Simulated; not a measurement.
# Zr on the Zn site in ZnO: how the atoms around it move

Zr on the Zn site in ZnO, a crystal with space group P6₃mc: charge state −1, in a supercell of 72 atoms whose total spin moment was set to 1 μB. The atoms were relaxed with r²SCAN.

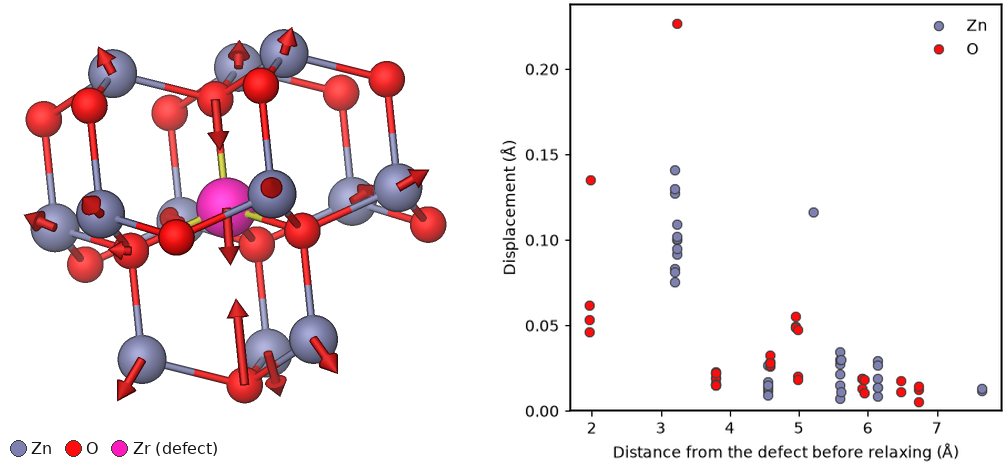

Left: the surroundings of the defect before relaxing, with arrows 7 times as long as the displacements. Right: how far each other atom moves.

The nearest neighbours of the Zr atom are four O. Their distance from it grows from 1.97 to 1.98 Å on average. Zr itself leaves the site's centre by 0.15 Å. The largest displacement of another atom is 0.23 Å; beyond 4.9 Å, half the shortest distance between a defect and its periodic image, no atom moves by more than 0.12 Å.

Measured cost: 11 min on 4 threads of Arm Neoverse V1, shared host (relaxation of atoms, r2SCAN, spin-polarised, ZrZn35O36, 72 atoms, charge -1, k-mesh 1×1×1, cutoff 500 eV).
